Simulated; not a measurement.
**C: density, localisation and related maps**

Input file:

```
crystal:
  lattice:
    - [2.5221, 0.0, 0.0]
    - [-1.26105, 2.1842026709, 0.0]
    - [0.0, 0.0, 4.1186]
  atoms:
    - { symbol: C, position: [0.6666666667, 0.3333333333, 0.9375] }
    - { symbol: C, position: [0.3333333333, 0.6666666667, 0.4375] }
    - { symbol: C, position: [0.6666666667, 0.3333333333, 0.5625] }
    - { symbol: C, position: [0.3333333333, 0.6666666667, 0.0625] }
hamiltonian:
  xc: rpbe
  pseudopotentials: { kind: paw }
kpoints:
  mp_grid: { grid: [12, 12, 7] }
  band_path:
    path:
      - [[0.0, 0.0, 0.0], [0.5, 0.0, 0.0], [0.3333333333, 0.3333333333, 0.0], [0.0, 0.0, 0.0], [0.0, 0.0, 0.5], [0.5, 0.0, 0.5], [0.3333333333, 0.3333333333, 0.5], [0.0, 0.0, 0.5]]
      - [[0.5, 0.0, 0.5], [0.5, 0.0, 0.0]]
      - [[0.3333333333, 0.3333333333, 0.0], [0.3333333333, 0.3333333333, 0.5]]
    npoints: 14
scf:
  occupations: { method: fermi_dirac, width: 0.05 }
  n_extra_bands: 10
output:
  forces: true
  stress: true
  eigenvalues: true
  fatbands: true
  write_density: true
  write_potential: true
  elf: true
  volumetric_format: npy
```

Run with:

```sh
dft run input.yaml --threads 2 --pin off --max-ram 5632MiB --backend cpu --events-out ev --progress --plain --runs-dir out
```

Below, planes, directions and counts refer to the conventional cell (a = 2.52 Å, b = 2.52 Å, c = 4.12 Å, α = 90.00°, β = 90.00°, γ = 120.00°).

Space group P6₃/mmc; computed pressure about 9 GPa in this cell.

The calculation used an electronic-structure code, the program Kohn-Sham DFT of a periodic cell, RPBE, built-in PAW.

Core electrons are frozen (PAW), and the valence fields are smoothed inside the atomic spheres.

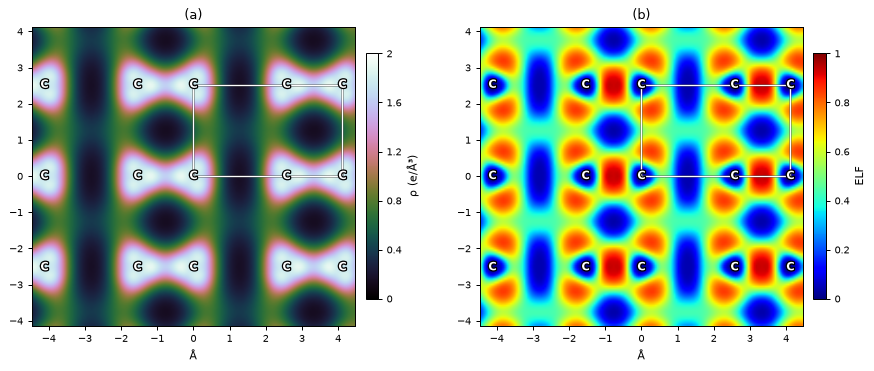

Figure 1. (a) valence pseudo-density; (b) ELF on the (11̄0) plane of the conventional cell.

Q: Describe what can be read from this map.

A: The section cuts through C sites. Atoms just off the plane (C, 0.7 Å away) can leave unmarked features too. C–C (1.54 Å): the density is about 1.6 e/Å³ at the midpoint; the ELF peaks at about 0.95 between the atoms (a covalent bond). Between the atoms the lowest density in this plane is 0.14 e/Å³.

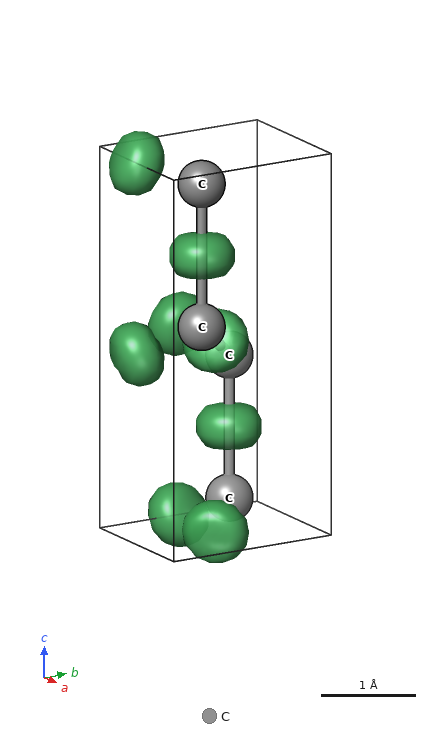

Figure 2. Isosurface of the electron localisation function at 0.85 (green), seen slightly off an axis. Core shells and regions of very low density are left out. Sticks mark near contacts.

Q: Describe the localisation domains.

A: The surface consists of eight regions between bonded C–C atoms (shared pairs), counted in one cell of 4 atoms. Any copies at cell faces, edges or corners count once.

Q: Does the calculation make it a metal, or give it a gap?

A: It is gapped, with a Kohn–Sham gap of 3.4 eV on the k-point mesh, an upper bound to the gap of this method.

Cost: the RPBE band structure behind this (4 atoms in its input) needed 3.8 s (wall time) on 2 threads of Intel Xeon at 2.5 GHz (Skylake/Cascade Lake), with a peak memory of 0.33 GiB. The host was shared with other jobs. The program was a development build.
